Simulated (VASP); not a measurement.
# AlPt: core levels calculation (part 1 of 3)

AlPt (P2₁3, 32 atoms in the cell), computed with Kohn-Sham DFT of a periodic cell, PBEsol, VASP PAW PBE potentials, recommended, no spin polarisation (VASP 6.6.1).

The structure derives from a Materials Project entry.

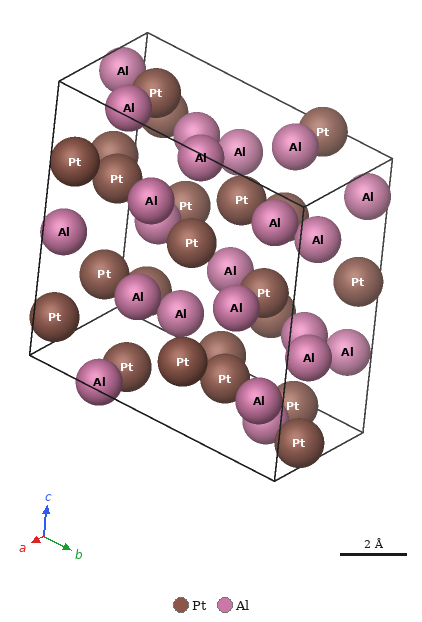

The structure (spheres-only view of the cell of the calculation, seen slightly off an axis). An atom can appear more than once, as a periodic image.

### INCAR
```
SYSTEM = AlPt
  PREC = Accurate
  ENCUT = 520
  EDIFF = 1E-6
  ISMEAR = 1
  SIGMA = 0.1
  LREAL = .FALSE.
  LASPH = .TRUE.
  NELM = 80
  ALGO = Normal
  ISIF = 2
  LWAVE = .FALSE.
  LCHARG = .FALSE.
  GGA = PS
  ICORELEVEL = 2
  CLNT = 1
  CLN = 4
  CLL = 3
  CLZ = 1
  NELECT = 209.0
  KPAR = 8
```

### KPOINTS
```
regular mesh
0
G
  5 5 5
  0 0 0
```

### POSCAR
```
AlPt
1.0
   -4.8789320700      4.8789320700      4.8789320700
    4.8789320700     -4.8789320700      4.8789320700
    4.8789320700      4.8789320700     -4.8789320700
Pt Pt Al
1 15 16
Direct
    0.1550630600      0.1550630600      0.1550630600
    0.6550630600      0.6550630600      0.1550630600
    0.6550630600      0.1550630600      0.6550630600
    0.1550630600      0.6550630600      0.6550630600
    0.7500000000      0.5000000000      0.5949369400
    0.2500000000      0.0000000000      0.5949369400
    0.2500000000      0.5000000000      0.0949369400
    0.7500000000      0.0000000000      0.0949369400
    0.5949369400      0.7500000000      0.5000000000
    0.0949369400      0.2500000000      0.5000000000
    0.0949369400      0.7500000000      0.0000000000
    0.5949369400      0.2500000000      0.0000000000
    0.5000000000      0.5949369400      0.7500000000
    0.0000000000      0.0949369400      0.7500000000
    0.0000000000      0.5949369400      0.2500000000
    0.5000000000      0.0949369400      0.2500000000
    0.8440321000      0.8440321000      0.8440321000
    0.3440321000      0.3440321000      0.8440321000
    0.3440321000      0.8440321000      0.3440321000
    0.8440321000      0.3440321000      0.3440321000
    0.2500000000      0.5000000000      0.4059679000
    0.7500000000      0.0000000000      0.4059679000
    0.7500000000      0.5000000000      0.9059679000
    0.2500000000      0.0000000000      0.9059679000
    0.4059679000      0.2500000000      0.5000000000
    0.9059679000      0.7500000000      0.5000000000
    0.9059679000      0.2500000000      0.0000000000
    0.4059679000      0.7500000000      0.0000000000
    0.5000000000      0.4059679000      0.2500000000
    0.0000000000      0.9059679000      0.2500000000
    0.0000000000      0.4059679000      0.7500000000
    0.5000000000      0.9059679000      0.7500000000
```

Launched with:
```bash
cat potpaw_PBE.64/Pt/POTCAR potpaw_PBE.64/Pt/POTCAR potpaw_PBE.64/Al/POTCAR > POTCAR
mpirun -np 8 vasp_std > vasp.out
```

### OSZICAR
```
N       E                     dE             d eps       ncg     rms          rms(c)
DAV:   1     0.938364967912E+03    0.93836E+03   -0.96825E+04  5750   0.153E+03
DAV:   2    -0.269376747541E+03   -0.12077E+04   -0.11403E+04  6353   0.297E+02
DAV:   3    -0.341041077580E+03   -0.71664E+02   -0.69715E+02  6956   0.604E+01
DAV:   4    -0.342482732082E+03   -0.14417E+01   -0.14322E+01  6580   0.899E+00
DAV:   5    -0.342512392179E+03   -0.29660E-01   -0.29595E-01  6612   0.130E+00    0.661E+01
DAV:   6    -0.331120540282E+03    0.11392E+02   -0.66392E+01  6323   0.288E+01    0.138E+01
DAV:   7    -0.330159558500E+03    0.96098E+00   -0.56979E+00  6191   0.843E+00    0.858E+00
DAV:   8    -0.329843053796E+03    0.31650E+00   -0.47813E-01  6479   0.261E+00    0.346E+00
DAV:   9    -0.329811604151E+03    0.31450E-01   -0.50572E-02  6447   0.106E+00    0.881E-01
DAV:  10    -0.329810637469E+03    0.96668E-03   -0.14381E-02  6487   0.508E-01    0.599E-01
DAV:  11    -0.329810397695E+03    0.23977E-03   -0.20579E-03  6407   0.250E-01    0.207E-01
DAV:  12    -0.329810299015E+03    0.98680E-04   -0.11177E-03  6399   0.166E-01    0.161E-01
DAV:  13    -0.329810271314E+03    0.27702E-04   -0.15406E-04  6276   0.687E-02    0.282E-02
DAV:  14    -0.329810272665E+03   -0.13518E-05   -0.39177E-05  6383   0.177E-02    0.124E-02
DAV:  15    -0.329810271708E+03    0.95701E-06   -0.18352E-06  3996   0.812E-03
   1 F= -.32981027E+03 E0= -.32981000E+03  d E =-.800361E-03
```

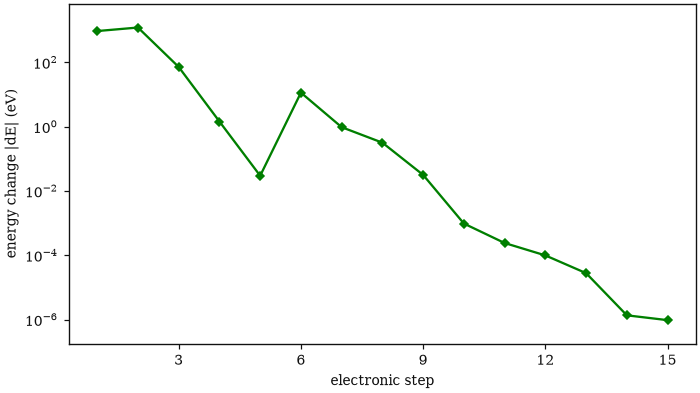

Convergence of the self-consistent field: energy change |dE| against the electronic step. It takes 15 electronic steps. The density is held fixed in the first few steps, and dE rises again when its update begins.

### Parts of OUTCAR
```
SYSTEM = AlPt
   PREC = Accurate
   ENCUT = 520
   EDIFF = 1E-6
   ISMEAR = 1
   LREAL = .FALSE.
   LASPH = .TRUE.
   NELM = 80
   ISIF = 2
   GGA = PS
   NELECT = 209.0

 ion  position               nearest neighbor table
   1  0.155  0.155  0.155-  24 2.60  27 2.60  30 2.60  21 2.61  29 2.61  25 2.61  17 2.63  10 3.02
                            11 3.02  14 3.02  16 3.02   8 3.02   7 3.02
   2  0.655  0.655  0.155-  23 2.60  28 2.60  29 2.60  22 2.61  26 2.61  30 2.61  18 2.63   9 3.02
                            12 3.02  13 3.02  15 3.02   8 3.02   7 3.02
   3  0.655  0.155  0.655-  22 2.60  25 2.60  32 2.60  27 2.61  31 2.61  23 2.61  19 2.63  12 3.02
                             5 3.02  14 3.02  16 3.02   6 3.02   9 3.02
   4  0.155  0.655  0.655-  21 2.60  26 2.60  31 2.60  28 2.61  24 2.61  32 2.61  20 2.63  11 3.02
                             5 3.02  13 3.02  15 3.02   6 3.02  10 3.02
   5  0.750  0.500  0.595-  17 2.60  25 2.60  31 2.60  26 2.61  29 2.61  20 2.61  23 2.63   4 3.02
                             9 3.02  11 3.02  13 3.02  16 3.02   3 3.02
   6  0.250  0.000  0.595-  18 2.60  26 2.60  32 2.60  19 2.61  30 2.61  25 2.61  24 2.63   4 3.02
                            10 3.02  12 3.02  14 3.02  15 3.02   3 3.02
   7  0.250  0.500  0.095-  19 2.60  27 2.60  29 2.60  28 2.61  18 2.61  31 2.61  21 2.63   2 3.02
                             9 3.02  11 3.02  14 3.02  15 3.02   1 3.02
   8  0.750  0.000  0.095-  20 2.60  28 2.60  30 2.60  17 2.61  27 2.61  32 2.61  22 2.63   2 3.02
                            10 3.02  12 3.02  13 3.02  16 3.02   1 3.02
   9  0.595  0.750  0.500-  17 2.60  22 2.60  29 2.60  21 2.61  19 2.61  32 2.61  26 2.63  14 3.02
                             2 3.02   3 3.02   5 3.02   7 3.02  13 3.02
  10  0.095  0.250  0.500-  18 2.60  21 2.60  30 2.60  22 2.61  20 2.61  31 2.61  25 2.63  13 3.02
                             1 3.02  14 3.02   6 3.02   8 3.02   4 3.02
  11  0.095  0.750  0.000-  19 2.60  24 2.60  31 2.60  23 2.61  30 2.61  17 2.61  28 2.63  16 3.02
                             4 3.02   1 3.02   5 3.02   7 3.02  15 3.02
  12  0.595  0.250  0.000-  20 2.60  23 2.60  32 2.60  24 2.61  29 2.61  18 2.61  27 2.63  15 3.02
                             3 3.02  16 3.02   6 3.02   8 3.02   2 3.02
  13  0.500  0.595  0.750-  17 2.60  21 2.60  28 2.60  23 2.61  25 2.61  18 2.61  32 2.63  10 3.02
                             8 3.02   9 3.02   2 3.02   4 3.02   5 3.02
  14  0.000  0.095  0.750-  18 2.60  22 2.60  27 2.60  24 2.61  26 2.61  17 2.61  31 2.63   9 3.02
                             7 3.02   1 3.02  10 3.02   3 3.02   6 3.02
  15  0.000  0.595  0.250-  19 2.60  23 2.60  26 2.60  20 2.61  21 2.61  27 2.61  30 2.63  12 3.02
                             7 3.02  11 3.02   2 3.02   4 3.02   6 3.02
  16  0.500  0.095  0.250-  20 2.60  24 2.60  25 2.60  19 2.61  22 2.61  28 2.61  29 2.63  11 3.02
                             8 3.02   1 3.02  12 3.02   3 3.02   5 3.02
  17  0.844  0.844  0.844-  13 2.60   9 2.60   5 2.60  11 2.61   8 2.61  14 2.61   1 2.63  23 3.02
                            24 3.02  26 3.02  27 3.02  30 3.02  32 3.02
  18  0.344  0.344  0.844-  14 2.60  10 2.60   6 2.60  12 2.61  13 2.61   7 2.61   2 2.63  23 3.02
                            24 3.02  25 3.02  28 3.02  29 3.02  31 3.02
  19  0.344  0.844  0.344-  15 2.60  11 2.60   7 2.60   6 2.61   9 2.61  16 2.61   3 2.63  21 3.02
                            22 3.02  25 3.02  28 3.02  30 3.02  32 3.02
  20  0.844  0.344  0.344-  16 2.60  12 2.60   8 2.60   5 2.61  15 2.61  10 2.61   4 2.63  21 3.02
                            22 3.02  26 3.02  27 3.02  29 3.02  31 3.02
  21  0.250  0.500  0.406-   4 2.60  10 2.60  13 2.60   9 2.61   1 2.61  15 2.61   7 2.63  19 3.02
                            20 3.02  25 3.02  27 3.02  29 3.02  32 3.02
  22  0.750  0.000  0.406-   3 2.60   9 2.60  14 2.60  10 2.61   2 2.61  16 2.61   8 2.63  19 3.02
                            20 3.02  26 3.02  28 3.02  30 3.02  31 3.02
  23  0.750  0.500  0.906-   2 2.60  12 2.60  15 2.60  11 2.61  13 2.61   3 2.61   5 2.63  17 3.02
                            18 3.02  25 3.02  27 3.02  30 3.02  31 3.02
  24  0.250  0.000  0.906-   1 2.60  11 2.60  16 2.60  12 2.61  14 2.61   4 2.61   6 2.63  17 3.02
                            18 3.02  26 3.02  28 3.02  29 3.02  32 3.02
  25  0.406  0.250  0.500-   3 2.60   5 2.60  16 2.60   6 2.61  13 2.61   1 2.61  10 2.63  30 3.02
                            19 3.02  21 3.02  23 3.02  29 3.02  18 3.02
  26  0.906  0.750  0.500-   4 2.60   6 2.60  15 2.60   2 2.61  14 2.61   5 2.61   9 2.63  29 3.02
                            20 3.02  22 3.02  24 3.02  17 3.02  30 3.02
  27  0.906  0.250  0.000-   1 2.60   7 2.60  14 2.60   8 2.61   3 2.61  15 2.61  12 2.63  32 3.02
                            20 3.02  21 3.02  23 3.02  31 3.02  17 3.02
  28  0.406  0.750  0.000-   2 2.60   8 2.60  13 2.60   4 2.61   7 2.61  16 2.61  11 2.63  31 3.02
                            19 3.02  22 3.02  24 3.02  18 3.02  32 3.02
  29  0.500  0.406  0.250-   2 2.60   7 2.60   9 2.60   1 2.61   5 2.61  12 2.61  16 2.63  26 3.02
                            20 3.02  21 3.02  24 3.02  25 3.02  18 3.02
  30  0.000  0.906  0.250-   1 2.60   8 2.60  10 2.60   2 2.61   6 2.61  11 2.61  15 2.63  25 3.02
                            19 3.02  22 3.02  23 3.02  17 3.02  26 3.02
  31  0.000  0.406  0.750-   4 2.60   5 2.60  11 2.60   7 2.61  10 2.61   3 2.61  14 2.63  28 3.02
                            20 3.02  22 3.02  23 3.02  27 3.02  18 3.02
  32  0.500  0.906  0.750-   3 2.60   6 2.60  12 2.60   8 2.61   9 2.61   4 2.61  13 2.63  27 3.02
                            19 3.02  21 3.02  24 3.02  17 3.02  28 3.02

  LATTYP: Found a body centered cubic cell.
 ALAT       =     9.7578641400

  Lattice vectors:

 A1 = (  -4.8789320700,   4.8789320700,   4.8789320700)
 A2 = (   4.8789320700,  -4.8789320700,   4.8789320700)
 A3 = (   4.8789320700,   4.8789320700,  -4.8789320700)

Analysis of symmetry for initial positions (statically):
=====================================================================
 Subroutine PRICEL returns:
 Original cell was already a primitive cell.

 Routine SETGRP: Setting up the symmetry group for a
 body centered cubic supercell.

 Subroutine GETGRP returns: Found  3 space group operations
 (whereof  3 operations were pure point group operations)
 out of a pool of 48 trial point group operations.

The static configuration has the point symmetry C_3 .

Analysis of symmetry for dynamics (positions and initial velocities):
=====================================================================
 Subroutine PRICEL returns:
 Original cell was already a primitive cell.

 Routine SETGRP: Setting up the symmetry group for a
 body centered cubic supercell.

 Subroutine GETGRP returns: Found  3 space group operations
 (whereof  3 operations were pure point group operations)
 out of a pool of 48 trial point group operations.

The dynamic configuration has the point symmetry C_3 .

 Subroutine INISYM returns: Found  3 space group operations
 (whereof  3 operations are pure point group operations),
 and found     1 'primitive' translations

----------------------------------------------------------------------------------------

                                     Primitive cell

  volume of cell :     464.5520

  direct lattice vectors                    reciprocal lattice vectors
    -4.878932070  4.878932070  4.878932070     0.000000000  0.102481443  0.102481443
     4.878932070 -4.878932070  4.878932070     0.102481443  0.000000000  0.102481443
     4.878932070  4.878932070 -4.878932070     0.102481443  0.102481443  0.000000000

  length of vectors
     8.450558232  8.450558232  8.450558232     0.144930647  0.144930647  0.144930647

  position of ions in fractional coordinates (direct lattice)
     0.155063060  0.155063060  0.155063060
     0.655063060  0.655063060  0.155063060
     0.655063060  0.155063060  0.655063060
     0.155063060  0.655063060  0.655063060
     0.750000000  0.500000000  0.594936940
     0.250000000  0.000000000  0.594936940
     0.250000000  0.500000000  0.094936940
     0.750000000  0.000000000  0.094936940
     0.594936940  0.750000000  0.500000000
     0.094936940  0.250000000  0.500000000
     0.094936940  0.750000000  0.000000000
     0.594936940  0.250000000  0.000000000
     0.500000000  0.594936940  0.750000000
     0.000000000  0.094936940  0.750000000
     0.000000000  0.594936940  0.250000000
     0.500000000  0.094936940  0.250000000
     0.844032100  0.844032100  0.844032100
     0.344032100  0.344032100  0.844032100
     0.344032100  0.844032100  0.344032100
     0.844032100  0.344032100  0.344032100
     0.250000000  0.500000000  0.405967900
     0.750000000  0.000000000  0.405967900
     0.750000000  0.500000000  0.905967900
     0.250000000  0.000000000  0.905967900
     0.405967900  0.250000000  0.500000000
     0.905967900  0.750000000  0.500000000
     0.905967900  0.250000000  0.000000000
     0.405967900  0.750000000  0.000000000
     0.500000000  0.405967900  0.250000000
     0.000000000  0.905967900  0.250000000
     0.000000000  0.405967900  0.750000000
     0.500000000  0.905967900  0.750000000

  ion indices of the primitive-cell ions
   primitive index   ion index
                 1           1
                 2           2
                 3           3
                 4           4
                 5           5
                 6           6
                 7           7
                 8           8
                 9           9
                10          10
                11          11
                12          12
                13          13
                14          14
                15          15
                16          16
                17          17
                18          18
                19          19
                20          20
                21          21
                22          22
                23          23
                24          24
                25          25
                26          26
                27          27
                28          28
                29          29
                30          30
                31          31
                32          32

----------------------------------------------------------------------------------------

 KPOINTS: regular mesh

Automatic generation of k-mesh.
 Grid dimensions read from file:
 generate k-points for:    5    5    5

 Generating k-lattice:

  Cartesian coordinates                     Fractional coordinates (reciprocal lattice)
     0.000000000  0.020496289  0.020496289     0.200000000  0.000000000  0.000000000
     0.020496289  0.000000000  0.020496289     0.000000000  0.200000000  0.000000000
     0.020496289  0.020496289  0.000000000     0.000000000  0.000000000  0.200000000

  Length of vectors
     0.028986129  0.028986129  0.028986129

  Shift w.r.t. Gamma in fractional coordinates (k-lattice)
     0.000000000  0.000000000  0.000000000

 Subroutine IBZKPT returns following result:
 ===========================================

 Found     23 irreducible k-points:

 Following reciprocal coordinates:
            Coordinates               Weight
  0.000000  0.000000  0.000000      1.000000
  0.200000  0.000000  0.000000      6.000000
  0.200000  0.000000 -0.200000      6.000000
  0.400000  0.000000  0.000000      6.000000
  0.400000  0.000000 -0.400000      6.000000
  0.200000  0.200000  0.000000      6.000000
  0.400000  0.000000 -0.200000      6.000000
  0.400000 -0.200000  0.000000      6.000000
  0.400000 -0.200000 -0.200000      6.000000
  0.400000  0.200000  0.000000      6.000000
 -0.400000  0.000000 -0.400000      6.000000
 -0.400000 -0.400000 -0.200000      6.000000
  0.000000  0.200000  0.400000      6.000000
  0.200000  0.200000  0.200000      2.000000
 -0.400000 -0.200000 -0.200000      6.000000
 -0.200000  0.200000  0.200000      6.000000
 -0.400000  0.400000  0.200000      6.000000
  0.200000 -0.200000  0.400000      6.000000
  0.200000  0.400000 -0.400000      6.000000
 -0.400000  0.200000 -0.200000      6.000000
 -0.400000 -0.400000  0.200000      6.000000
  0.400000  0.400000  0.400000      2.000000
 -0.400000  0.400000  0.400000      6.000000
   k-points           NKPTS =     23   k-points in BZ     NKDIM =     23   number of bands    NBANDS=    125
   number of dos      NEDOS =    301   number of ions     NIONS =     32
   total plane-waves  NPLWV = 262144
   dimension x,y,z NGX =    64 NGY =   64 NGZ =   64
   dimension x,y,z NGXF=   128 NGYF=  128 NGZF=  128
   ions per type =               1  15  16
   NGX,Y,Z   is equivalent  to a cutoff of  12.59, 12.59, 12.59 a.u.
   NGXF,Y,Z  is equivalent  to a cutoff of  25.18, 25.18, 25.18 a.u.
 SYSTEM =  AlPt
   PREC   = accura    normal or accurate (medium, high low for compatibility)
   ISTART =      0    job   : 0-new  1-cont  2-samecut
   ICHARG =      2    charge: 1-file 2-atom 10-const
   ISPIN  =      1    spin polarized calculation?
   LNONCOLLINEAR =      F non collinear calculations
   LSORBIT =      F    spin-orbit coupling
   LASPH  =      T    aspherical Exc in radial PAW
   ENCUT  =  520.0 eV  38.22 Ry    6.18 a.u.  15.71 15.71 15.71*2*pi/ulx,y,z
   NELM   =     80;   NELMIN=  2; NELMDL= -5     # of ELM steps
   EDIFF  = 0.1E-05   stopping-criterion for ELM
   LREAL  =      F    real-space projection
   EDIFFG = 0.1E-04   stopping-criterion for IOM
   NSW    =      0    number of steps for IOM
   IBRION =     -1    ionic relax: 0-MD 1-quasi-New 2-CG
   NFREE  =      0    steps in history (QN), initial steepest desc. (CG)
   ISIF   =      2    stress and relaxation
   ISYM   =      2    0-nonsym 1-usesym 2-fastsym
   POTIM  = 0.5000    time-step for ionic-motion
   TEBEG  =    0.0;   TEEND  =   0.0 temperature during run
   PSTRESS=    0.0 pullay stress
   NELECT =     209.0000    total number of electrons
   NUPDOWN=      -1.0000    fix difference up-down
   EMIN   =  10.00;   EMAX   =-10.00  energy-range for DOS
   EFERMI =   0.00;   METHOD = LEGACY
   ISMEAR =     1;   SIGMA  =   0.10  broadening in eV -4-tet -1-fermi 0-gaus
   EFERMI_NEDOS =   21; number of points for ismear=-14 and -15
   IALGO  =     38    algorithm
   IMIX   =      4    mixing-type and parameters
     AMIX     =   0.40;   BMIX     =  1.00
     AMIX_MAG =   1.60;   BMIX_MAG =  1.00
  volume/ion in A,a.u.               =      14.52        97.97
  Fermi-wavevector in a.u.,A,eV,Ry     =   1.254427  2.370524 21.409962  1.573588
  Thomas-Fermi vector in A             =   2.388233
   LORBIT       =      0    0 simple, 1 ext, 2 COOP (PROOUT), +10 PAW based schemes
   GGA     = PS    functional components
   LHFCALC =     F    Hartree Fock is set to
   AEXX    =    0.0000 exact exchange contribution
   IVDW    =     0    specifies the selected vdW correction
   LEPSILON=     F    determine dielectric tensor
   LRPA    =     F    only Hartree local field effects (RPA)
 non-spin polarized calculation
 Methfessel and Paxton  Order N= 1 SIGMA  =   0.10
  energy-cutoff  :      520.00
  volume of cell :      464.55
 maximum number of plane-waves:     12538
```

Time and hardware: the VASP run behind this (32 atoms in its input) took 11 min (wall time) on 8 MPI ranks of Intel Xeon Platinum 8259CL (Skylake/Cascade Lake). The host was shared, so the time is rough.
